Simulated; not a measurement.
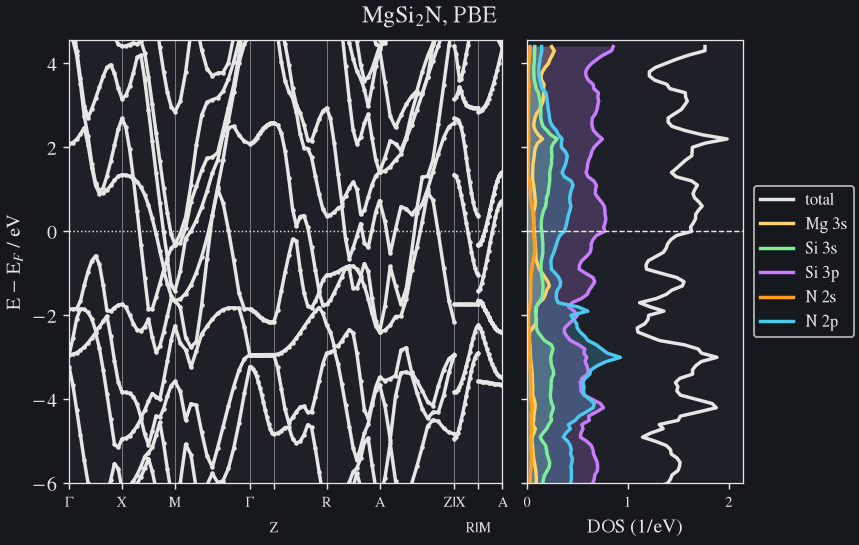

Band structure and density of states. Energies are counted from the Fermi level. The partial curves are projected on Löwdin-orthogonalised atomic shells.

The input:

```
crystal:
  lattice:
    - [2.880710879, 0.0, 0.0]
    - [0.0, 2.880710879, 0.0]
    - [0.0, 0.0, 6.3479699104]
  atoms:
    - { symbol: Mg, position: [0.0, 0.0, 0.5] }
    - { symbol: Si, position: [0.5, 0.5, 0.1851368162] }
    - { symbol: Si, position: [0.5, 0.5, 0.8148631838] }
    - { symbol: "N", position: [0.0, 0.0, 0.0] }
basis:
  ecutwfc: 420
kpoints:
  mp_grid: { grid: [16, 16, 8] }
  band_path:
    path:
      - [[0.0, 0.0, 0.0], [0.0, 0.5, 0.0], [0.5, 0.5, 0.0], [0.0, 0.0, 0.0], [0.0, 0.0, 0.5], [0.0, 0.5, 0.5], [0.5, 0.5, 0.5], [0.0, 0.0, 0.5]]
      - [[0.0, 0.5, 0.0], [0.0, 0.5, 0.5]]
      - [[0.5, 0.5, 0.0], [0.5, 0.5, 0.5]]
    npoints: 14
hamiltonian:
  xc: pbe
scf:
  occupations: { method: gaussian, width: 0.1 }
  n_extra_bands: 10
output:
  forces: true
  stress: true
  eigenvalues: true
  populations: true
  dos: { projected: true, de: 0.02, nscf_kmesh: { grid: [20, 20, 10] } }
  bader: true
  write_density: true
  write_potential: true
  elf: true
  volumetric_format: npy
```

Launched with:
```bash
dft run input.yaml --threads 1 --pin off --max-ram 2560MiB --backend cpu --events-out ev --progress --plain --runs-dir out
```

Does this material conduct, going by its bands?

Answer. A metal: 5 bands cross the Fermi level along this path.

What carries the states at the Fermi level?

Answer. By projected weight, the states within 0.3 eV of the Fermi level are Si 3p (50 %) and N 2p (25 %).

What is the density of states at the Fermi level?

Answer. The density of states at the Fermi level is about 1.6 per eV and cell (mean within 0.25 eV), or 0.39 per atom.

The structure is an invented one, so it need not be a known or stable phase. The electron count is odd and the run has no spin polarisation, so a magnetic state may lie lower.

Cost: the PBE single point behind this (4 atoms in its input) took 86 s on one thread of AMD EPYC (Zen 3), with a peak memory of 0.57 GiB. The host was shared, and the program was a development build.
